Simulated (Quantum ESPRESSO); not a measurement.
# Neighbours in FeNi₃, shell by shell

Awaruite (FeNi₃) (space group Pm3̄m, No. 221); a = 3.518 Å. The picture shows the structure after relaxing cell and atoms with PBE with D3(BJ) dispersion in Quantum ESPRESSO.

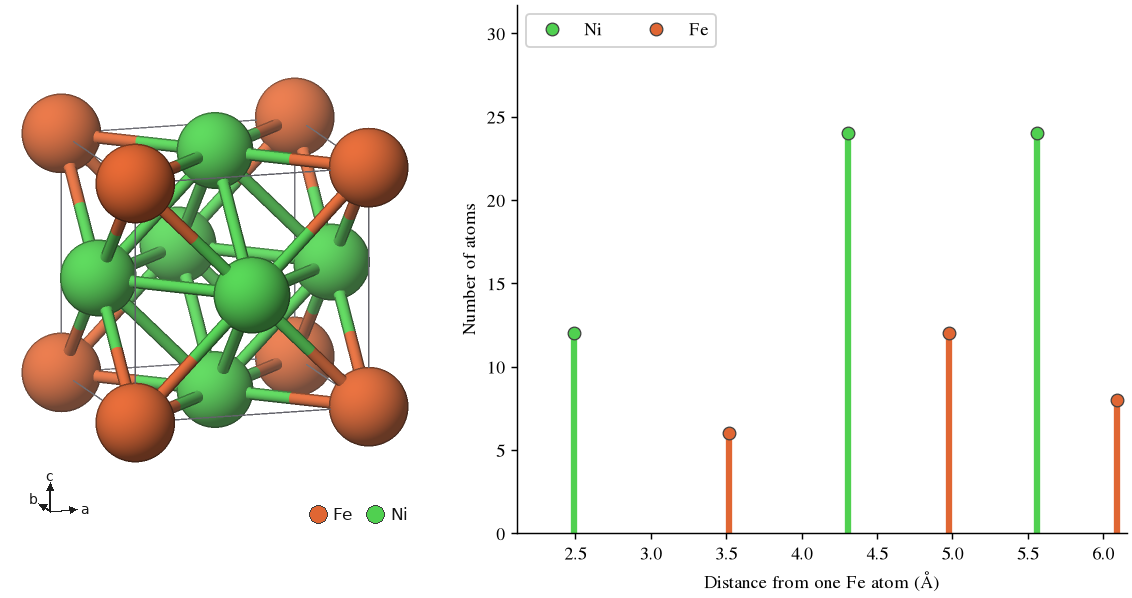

Counting outward from one Fe, the atoms come in shells: 12 Ni at 2.49 Å, 6 Fe at 3.52 Å, 24 Ni at 4.31 Å and 12 Fe at 4.98 Å. A pair distribution function has its peaks at these distances, each broadened by the atoms' motion. The nearest other Fe atoms lie 3.52 Å away, 1.41 times as far as the first shell.

```
distance (Å)  element  atoms
       2.488       Ni     12
       3.518       Fe      6
       4.309       Ni     24
       4.976       Fe     12
       5.563       Ni     24
       6.094       Fe      8
```

Measured cost: 4.3 min on 4 MPI ranks of Arm Neoverse V2, shared host (Quantum ESPRESSO's pw.x, cell relaxation, PBE+D3(BJ), spin-polarised, FeNi3, 4 atoms, k-mesh 8×8×8, cutoff 1333.4 eV).

[This study's Quantum ESPRESSO runs used version 7.5.]
